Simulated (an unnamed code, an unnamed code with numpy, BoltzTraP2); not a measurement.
# GaAs: band edges, effective masses and transport, part 2 of 2

How do electrons and holes move in GaAs? Find the band edges, their curvature and the transport coefficients against doping.

unnamed code; DFT LDA, scalar-relativistic, plane waves, PAW.

So far, gap on the ground-state mesh (eV): step 2 (a first look on a coarse mesh) 0.280; step 3 (k-mesh 12×12×12, smearing width 0.01 eV) 0.285; step 5 (k-mesh 12×12×12, smearing width 0.01 eV, other band count) 0.285.

## Step 6: Transport from the interpolated bands

The bands are interpolated by star functions and summed on a fine mesh. With rigid bands and one relaxation time τ, the Seebeck coefficient is free of τ and the conductivities scale with it.

This step: DFT LDA, scalar-relativistic, plane waves, PAW (unnamed code with numpy post-processing).

Numbers from this step:

- hole density-of-states mass at 300 K: 1.13 m_e, all valleys
- electron density-of-states mass at 300 K: 0.0375 m_e, all valleys; rough where light
- gap used: 0.2848 eV

Rigid bands, constant relaxation time; rows that the mesh does not resolve are left out; x, y and z agree. Transport, by row:

```csv
T (K),"doping (cm^-3, + holes)",mu - E_VBM (eV),S x (uV/K),sigma/tau x (1/(Ω m s)),kappa_e/tau x (W/(m K s)),S² sigma/tau x (W/(m K² s)),"R_H, B along z (cm³/C)",Lorenz number (1e-8 V²/K²),conductivity mass (m_e),minority/majority carriers,mean S with tau ~ 1/DOS (uV/K)
300,-1.00e21,1.286,-25.1,1.38e20,1.02e15,8.64e10,-0.005,2.47,0.205,7.40e-24,10.4
300,-3.00e20,1.052,-41.8,5.23e19,3.72e14,9.13e10,-0.0176,2.37,0.162,2.20e-19,-15.7
300,-1.00e20,0.9288,-66.7,2.12e19,1.59e14,9.44e10,-0.0581,2.49,0.133,7.50e-17,25.1
300,-3.00e19,0.8288,-51.7,8.87e18,8.33e13,2.37e10,-0.21,3.13,0.0953,1.20e-14,61.7
300,1.00e17,0.1473,625.8,8.28e15,4.00e11,3.24e9,24.6,16.1,0.343,0.0088,-511.8
300,1.00e18,0.0878,537,7.58e16,4.63e11,2.19e10,7.95,2.03,0.372,8.90e-5,344
300,3.00e18,0.0588,443.8,2.28e17,1.29e12,4.49e10,2.66,1.88,0.371,9.70e-6,366.8
300,1.00e19,0.0258,341.4,7.67e17,4.26e12,8.94e10,0.787,1.85,0.367,8.10e-7,281.7
300,3.00e19,-0.0076,249.9,2.35e18,1.29e13,1.47e11,0.252,1.83,0.359,7.40e-8,200.1
300,1.00e20,-0.0546,152.9,8.16e18,4.49e13,1.91e11,0.0692,1.84,0.345,3.60e-9,123.2
300,3.00e20,-0.1263,76,2.42e19,1.56e14,1.40e11,0.0208,2.15,0.349,7.50e-11,52.9
300,1.00e21,-0.2816,37.4,7.15e19,5.10e14,1.00e11,0.00581,2.38,0.394,5.60e-14,19.8
600,-1.00e21,1.27,-51.7,1.35e20,2.02e15,3.59e11,-0.00507,2.5,0.209,2.00e-12,7.1
600,-3.00e20,1.04,-80.3,5.11e19,7.12e14,3.29e11,-0.0179,2.32,0.166,5.90e-10,-5.8
600,-1.00e20,0.9042,-112.4,2.06e19,3.35e14,2.61e11,-0.0597,2.71,0.136,2.40e-8,71.7
600,-3.00e19,0.7787,-95.6,8.63e18,1.87e14,7.88e10,-0.22,3.62,0.098,9.10e-7,39.8
600,-1.00e19,0.6198,-68.1,4.26e18,7.15e13,1.98e10,-0.646,2.79,0.0661,5.90e-5,-20.8
600,1.00e17,0.2746,-125.6,2.71e17,1.96e13,4.27e9,-12.7,12.1,-,0.79,-196.9
600,1.00e18,0.2272,108.1,1.98e17,2.71e13,2.31e9,-9.89,22.8,-,0.14,-258
600,3.00e18,0.1768,381.1,2.84e17,2.12e13,4.13e10,-0.588,12.4,0.304,0.021,-301.2
600,1.00e19,0.1144,401.9,8.03e17,1.47e13,1.30e11,0.57,3.06,0.351,0.002,-143.9
600,3.00e19,0.0542,321.4,2.38e18,2.67e13,2.45e11,0.22,1.87,0.356,2.10e-4,154.1
600,1.00e20,-0.0198,221.9,7.91e18,8.53e13,3.89e11,0.0652,1.8,0.356,1.50e-5,172.5
600,3.00e20,-0.1096,137.2,2.32e19,2.75e14,4.38e11,0.0207,1.97,0.364,9.00e-7,101
600,1.00e21,-0.2734,72,7.07e19,9.54e14,3.67e11,0.00566,2.25,0.398,1.10e-8,41.8
900,-3.00e20,1.016,-115.8,4.92e19,1.06e15,6.59e11,-0.0183,2.39,0.172,1.20e-6,23.9
900,-1.00e20,0.8647,-150.2,1.98e19,5.21e14,4.47e11,-0.0621,2.92,0.142,2.60e-5,60.4
900,-3.00e19,0.7172,-144.7,8.09e18,2.85e14,1.69e11,-0.233,3.92,0.105,5.80e-4,11.1
900,-1.00e19,0.5695,-129.2,3.84e18,1.31e14,6.41e10,-0.687,3.78,0.0742,0.012,-44.5
900,-1.00e17,0.3574,-96.8,1.11e18,9.65e13,1.04e10,-2.66,9.63,-,0.95,-141.3
900,1.00e17,0.3526,-90.6,1.08e18,9.88e13,8.90e9,-2.7,10.1,-,0.95,-144.5
900,1.00e18,0.3321,-56.6,9.73e17,1.09e14,3.12e9,-2.8,12.4,-,0.6,-157.5
900,3.00e18,0.2948,41.6,8.57e17,1.26e14,1.48e9,-2.47,16.4,-,0.25,-182.3
900,1.00e19,0.22,280.8,1.05e18,1.18e14,8.25e10,-0.473,12.5,-,0.043,-231.3
900,3.00e19,0.135,342.2,2.40e18,8.35e13,2.81e11,0.136,3.87,0.355,0.0053,-188.6
900,1.00e20,0.0324,267.1,7.64e18,1.37e14,5.45e11,0.0604,2,0.369,4.40e-4,76.9
900,3.00e20,-0.0797,181.8,2.24e19,3.89e14,7.40e11,0.0201,1.93,0.378,3.50e-5,122.1
900,1.00e21,-0.2588,103.7,6.95e19,1.33e15,7.48e11,0.00552,2.13,0.405,1.00e-6,64.1
```

Mean of the diagonal. The Seebeck coefficient by p-type doping:

```csv
p-type doping (cm^-3),300 K (μV/K),600 K (μV/K),900 K (μV/K)
1.0e17,626,-126,-90.6
1.0e18,537,108,-56.6
3.0e18,444,381,41.6
1.0e19,341,402,281
3.0e19,250,321,342
1.0e20,153,222,267
3.0e20,76,137,182
1.0e21,37.4,72,104
```

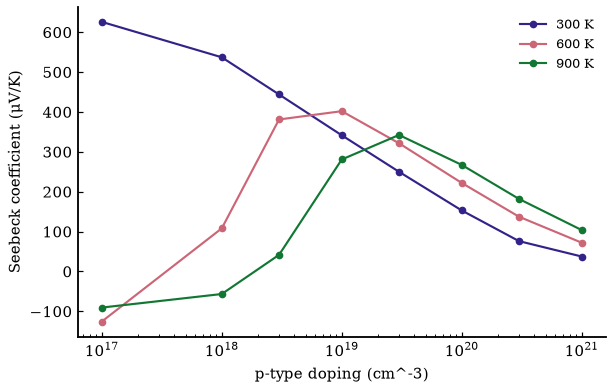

Seebeck coefficient, plotted against p-type doping.

Table of density of states by energy, zero at the valence-band maximum; read off at these points:

```csv
energy (eV),density of states (states/eV/cell)
-1.46,1.33
-1.40,1.21
-1.36,1.36
-1.20,1.24
-1.16,1.34
-1.00,0.785
-0.80,0.6
-0.60,0.477
-0.40,0.328
-0.20,0.212
0.00,0.012
0.20,0
0.40,0
0.60,0.00300
0.80,0.006
1.00,0.056
1.20,0.124
1.40,0.383
1.60,0.636
```

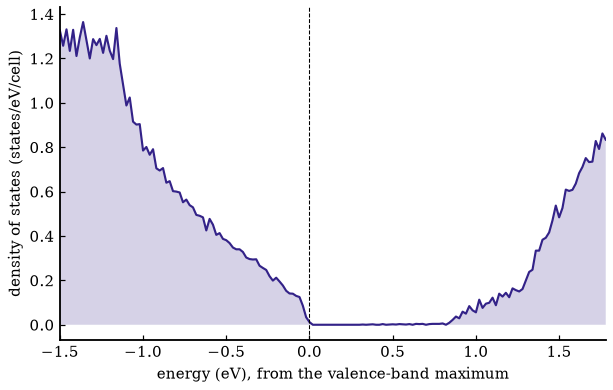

Density of states against energy.

The hot, lightly doped rows show conduction by both carriers. Its onset is set by the gap, which a semilocal level does not get right.

Settings: bands on 20×20×20 points, 1607 star functions (5 a point), sums on 120×120×120; no shift of the gap.

The thermal density-of-states mass of electrons, 0.037 mₑ, differs from 0.018 mₑ from the curvature and the valley count: the sum on the mesh is rough for so light a band.

## Step 7: The same bands in BoltzTraP2

A public code on the same bands checks the own sums.

This step: DFT LDA, scalar-relativistic, plane waves, PAW; rigid bands, constant relaxation time (BoltzTraP2 26.3.1).

Run with:

```
btp2 -vv -n 4 interpolate -m 5 -e -0.1 -E 0.1 boltztrap.boltztrap
btp2 -vv -n 4 integrate interpolation.bt2 250:800:250
```

Numbers of over 12 decimals in the logs are rounded to 6 here.

What it wrote:

```text
[... loader messages cut ...]
INFO    │ successfully loaded a VASP calculation
INFO    │ Fermi energy: 0.294422
INFO    │ Number of independent second-order linear response tensors: 1
INFO    │ Nvalence (before BANDANA) = 28.0
INFO    │ BANDANA output
INFO    │ 11 0.036657 0.289182 True
INFO    │ 12 0.142656 0.289182 True
INFO    │ 13 0.165547 0.289182 True
INFO    │ 14 0.299647 0.455830 True
INFO    │ 15 0.346451 0.504900 True
INFO    │ Nvalence (after BANDANA chops off low and high lying bands) = 6.0
INFO    │ there are 256 irreducible k points in the input
INFO    │ 1280 irreducible k points have been requested
INFO    │ 48 unique rotations
INFO    │ 61440 total k points in the sphere
INFO    │ 1522 irreducible k points have been generated
INFO    │ the interpolation took 0.571 s
INFO    │ about to save the results to <dir>
INFO    │ saving the results took 0.0944 s
INFO    │ successfully loaded a BT2 calculation
INFO    │ Fermi energy: 0.294422
INFO    │ sucessfully loaded interpolation.bt2
INFO    │ rebuilding the bands took 0.857 s
INFO    │ computing the DOS took 0.49 s
INFO    │ smoothing the DOS took 0.000876 s
INFO    │ Temperatures: [250. 500. 750.]
INFO    │ Fermi level from DFT: 0.294422
INFO    │ Refined Fermi level: 0.294493
INFO    │ Intrinsic chemical potential for each T: [0.29449259 0.29863837 0.30097428]
INFO    │ Chemical potentials: [0.05867917 0.05907483 0.05947049 ... 0.48440944 0.4848051  0.48520076]
INFO    │ computing the FD moments took 0.455 s
INFO    │ trace output file: interpolation.trace
INFO    │ conductivity/seebeck output file: interpolation.condtens
INFO    │ Hall coefficient output file: interpolation.halltens
INFO    │ JSON output file: interpolation.btj
```

Elapsed: 6.4 s, on 4 threads of Intel Xeon Platinum 8375C at 2.90GHz (Ice Lake), shared host; peak memory 0.46 GiB.

Resolved: 1.6 or more steps of the interpolation mesh to the thermal or Fermi wavevector, and some 400 points in the thermal shell; interpolated between the rows of .condtens and .halltens to the stated doping; x, y and z agree. Transport, by row:

```csv
T (K),"doping (cm^-3, + holes)",mu - E_VBM (eV),S x (uV/K),sigma/tau x (1/(Ω m s)),kappa_e/tau x (W/(m K s)),"R_H xyz, B along z (cm³/C)",resolved by the mesh
250,-1.00e21,1.29,-44,1.39e20,8.32e14,-0.00491,no
250,-3.00e20,1.051,-17.8,5.02e19,3.25e14,-0.0192,no
250,-1.00e20,0.9299,-40.2,1.81e19,1.52e14,-0.0707,no
250,-3.00e19,0.8386,-53.7,1.25e19,5.19e13,-0.151,no
250,-1.00e19,0.6479,-71.4,7.03e18,1.99e13,-0.384,no
250,-1.00e18,0.3913,-120.6,1.31e18,1.60e12,-3.12,no
250,1.00e18,0.0678,522.8,6.92e16,3.57e11,5.24,no
250,1.00e19,0.0153,327.5,7.10e17,3.57e12,0.518,no
250,3.00e19,-0.0142,238.3,2.23e18,1.06e13,0.17,no
250,1.00e20,-0.0572,139.2,8.19e18,3.71e13,0.0525,no
250,3.00e20,-0.1266,67.5,2.45e19,1.34e14,0.0266,no
250,1.00e21,-0.2828,38.6,6.75e19,4.37e14,0.00467,no
500,-1.00e21,1.276,-47.1,1.36e20,1.69e15,-0.00505,no
500,-3.00e20,1.045,-67.2,5.12e19,6.08e14,-0.018,no
500,-1.00e20,0.9141,-92.3,2.07e19,2.92e14,-0.0604,no
500,-3.00e19,0.7983,-105,8.52e18,1.40e14,-0.214,no
500,-1.00e19,0.6323,-57.2,5.19e18,4.44e13,-0.531,no
500,-1.00e18,0.3624,-151.8,7.91e17,4.75e12,-5.02,no
500,1.00e18,0.1826,388.9,9.98e16,9.66e12,-3.33,yes
500,1.00e19,0.0834,396.5,7.84e17,7.66e12,0.588,yes
500,3.00e19,0.0322,304.8,2.36e18,2.02e13,0.203,yes
500,1.00e20,-0.0326,203.1,8.00e18,6.97e13,0.0636,yes
500,3.00e20,-0.1157,117.8,2.37e19,2.32e14,0.023,no
500,1.00e21,-0.2769,63.4,6.99e19,8.22e14,0.00522,yes
750,-1.00e21,1.259,-66.2,1.33e20,2.49e15,-0.00511,yes
750,-3.00e20,1.03,-99,5.01e19,8.87e14,-0.0181,no
750,-1.00e20,0.8863,-130,2.04e19,4.31e14,-0.0608,no
750,-3.00e19,0.7493,-120.1,8.21e18,2.47e14,-0.231,no
750,-1.00e19,0.5995,-103.5,4.25e18,9.04e13,-0.632,no
750,-1.00e18,0.3615,-131.7,9.45e17,3.58e13,-3.73,no
750,1.00e18,0.2862,-37.7,5.15e17,5.77e13,-5.32,no
750,1.00e19,0.1672,371.9,8.56e17,4.54e13,0.127,yes
750,3.00e19,0.0938,340.5,2.35e18,4.27e13,0.188,yes
750,1.00e20,0.0055,246.5,7.75e18,1.07e14,0.0631,yes
750,3.00e20,-0.0953,159.9,2.28e19,3.31e14,0.0212,yes
750,1.00e21,-0.2669,89.4,6.97e19,1.15e15,0.00543,yes
```

## Step 8: Transport again, with the gap or the interpolation changed

A gap that is too small overstates the minority carriers when hot, so the conduction bands are shifted up rigidly.

This step: DFT LDA, scalar-relativistic, plane waves, PAW (unnamed code with numpy post-processing).

This step gave:

| Item | Value |
| --- | --- |
| gap used | 1.412 eV |

Mean of the diagonal. Seebeck coefficient against n-type doping:

```csv
n-type doping (cm^-3),300 K (μV/K),600 K (μV/K),900 K (μV/K)
1.0e17,-,-,-429
1.0e18,-,-,-242
3.0e18,-,-,-
1.0e19,-,-68.1,-132
3.0e19,-51.7,-95.6,-145
1.0e20,-66.7,-112,-150
3.0e20,-41.8,-80.3,-116
1.0e21,-25.1,-51.7,-
```

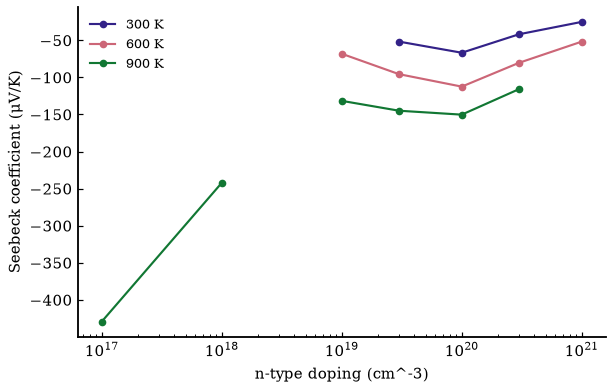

Seebeck coefficient against n-type doping.

Mean of the diagonal. Table of Seebeck coefficient by p-type doping:

```csv
p-type doping (cm^-3),300 K (μV/K),600 K (μV/K),900 K (μV/K)
1.0e17,736,814,858
1.0e18,538,615,663
3.0e18,444,520,569
1.0e19,342,417,465
3.0e19,250,323,371
1.0e20,153,222,270
3.0e20,76,137,182
1.0e21,37.4,72,104
```

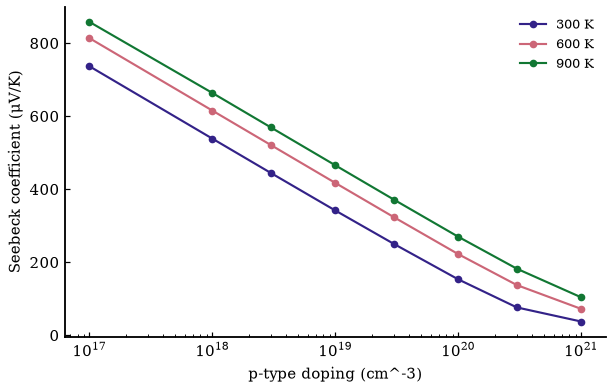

Seebeck coefficient against p-type doping.

Settings: bands on 20×20×20 points, 1607 star functions (5 a point), sums on 120×120×120; conduction bands shifted by 1.13 eV, to a gap of 1.41 eV (a typed value near the measured gaps).

For p-type 1e18 cm⁻³ at 900 K the Seebeck coefficient goes from -57 to 663 µV/K.

## Step 9: Outcome

```yaml
gap: 0.285 eV, direct
valence_band_maximum: Γ
conduction_band_minimum: Γ
electron_masses_m: 0.0175, 0.0175, 0.0175
hole_masses_along_100_from_the_top_branch_down_m: 0.342, 0.342, 0.0175
hole_masses_along_111_from_the_top_branch_down_m: 0.803, 0.803, 0.0165
seebeck_coefficient_at_300_k_p_type_1e19_cm_minus3_x_y_z: 341, 341, 341 µV/K
```

In words: GaAs has a direct gap of 0.28 eV at this level, from Γ to Γ, with conductivity masses of 0.018 mₑ (from the curvature) for electrons and 0.37 mₑ (thermal average) for holes. The conduction valley is nearly isotropic. It turns non-parabolic quickly (3.2 per eV), so the mass rises with filling. The valence top is 3-fold degenerate, so holes have several branches whose masses depend on direction. Spin–orbit coupling, left out here, would split a branch off, which lowers the hole density of states and the p-type Seebeck coefficient. At 1e20 cm⁻³ and 300 K the power factor over τ is larger for holes, by a factor of 2.0; equal relaxation times are assumed, which favours heavy bands. At low doping and high temperature, carriers excited across this gap cut the Seebeck coefficient and raise the Lorenz number. In a two-band k·p picture mₑ/m* = 1 + E_P/E_g, which gives a Kane energy of 16 eV: the mass scales with the gap, so a level that opens the gap makes the electrons heavier. The Seebeck values of the summary belong to the unshifted gap; the run with the wider gap shows how much of them is due to minority carriers. Semilocal functionals usually give gaps that are too small, and light masses that are too light along with them. Spin–orbit coupling is left out, which can shift and split bands of the heavier elements. The cell is held at the given size, where this functional leaves a pressure of -1.9 GPa; gaps, masses and elastic constants belong to that cell.

Comparison with the measured values:

```
                  quantity  measured              LDA
band gap (direct gap) (eV)     1.418  0.28 (-1.13 eV)
```

Measured values from arxiv:0805.2212 (2008).

How well it matches: The band gap is off by -1.13 eV: a clear miss. Local and semilocal functionals usually give gaps below the measured ones. An optical gap can lie under the band gap by the exciton's binding. Zero-point and thermal motion shift the measured gap.

[Launcher and loader lines and one remark on files are left out of these logs.]

[Logs are printed without paths, hosts, clocks, repeated set-up lines and the standing remarks that a program may print on its own settings, such as how far it seeks lower states.]

[Hosts, paths, dates, database ids (printed as entryN), source tags and the programs' standing remarks are cut or masked in the printed files.]
